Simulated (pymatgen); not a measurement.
# DyRuB₂ with part of its Dy replaced by La

DyRuB₂, orthorhombic, space group Pnma (No. 62); a = 5.918 Å, b = 5.336 Å and c = 6.366 Å (computed by DFT). Kinematic patterns for neutrons of 1.909 Å, with 40 % of the Dy atoms replaced at random by La. Each pattern is scaled to its strongest line.

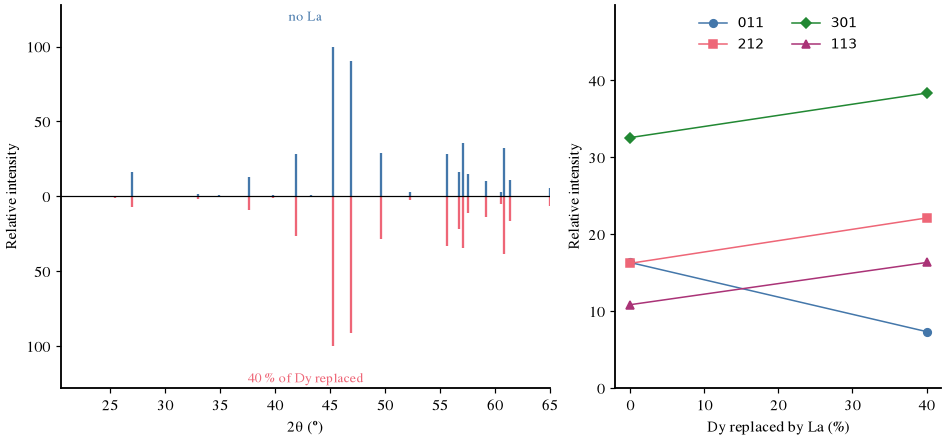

(011) at 27.00° changes most, from 16 % of the strongest line to 7 %. The cell was kept fixed, so the lines stay where they are; in a real solid solution the lattice constants would change too and shift them. The run says nothing on whether this crystal structure is the stable one.

What the underlying runs cost (pymatgen, neutron powder pattern, DyB2Ru): 2 runs, 1.2 s each, on 1 thread of Arm Neoverse V2, shared host.
